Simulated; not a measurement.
A periodic structure is given below.

```xyz
12
Lattice="3.0783 0.0000 0.0000 -1.5392 2.6659 0.0000 0.0000 0.0000 15.1082" Properties=species:S:1:pos:R:3 pbc="T T T"
Si    0.0000    1.7773   12.5848
Si    1.5392    0.8886    5.0307
Si    1.5392    0.8886   10.0696
Si    0.0000    1.7773    2.5155
Si    0.0000    0.0000    7.5498
Si    0.0000    0.0000   15.1039
C     0.0000    0.0000   13.2102
C     0.0000    0.0000    5.6561
C     0.0000    1.7773   10.6967
C     1.5392    0.8886    3.1426
C     1.5392    0.8886    8.1816
C     0.0000    1.7773    0.6275
```

> Say what kind of structure these coordinates give.

The stoichiometry is SiC. The structure has P6_3mc (No. 186) symmetry and a primitive hexagonal lattice. Cell content 6 Si, 6 C; Z = 6. Si is coordinated by four C in a tetrahedral arrangement at 1.88 to 1.89 Å. About every C there are four Si in a tetrahedral arrangement at 1.88 to 1.89 Å. The bonds build a three-dimensional framework.

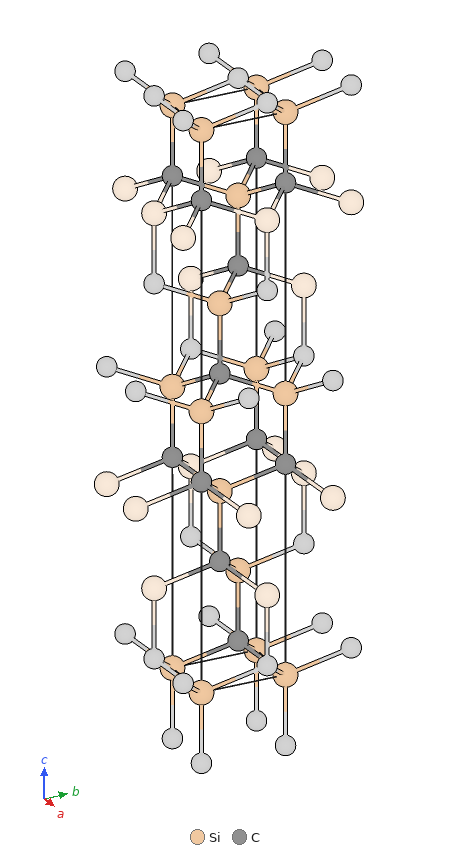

Figure: ball-and-stick view slightly off an axis. Atoms at the boundary of the conventional unit cell (the box) are drawn once for each face, edge or corner they touch. Bonds that leave the box are completed with the atoms at their other ends, in fainter colours. Colours: silicon light orange, carbon grey.

Origin of the cell: a structure listed in the Materials Project. Earlier steps of the study may have refined or changed the cell and positions. The program was used for an electronic-structure calculation on it.
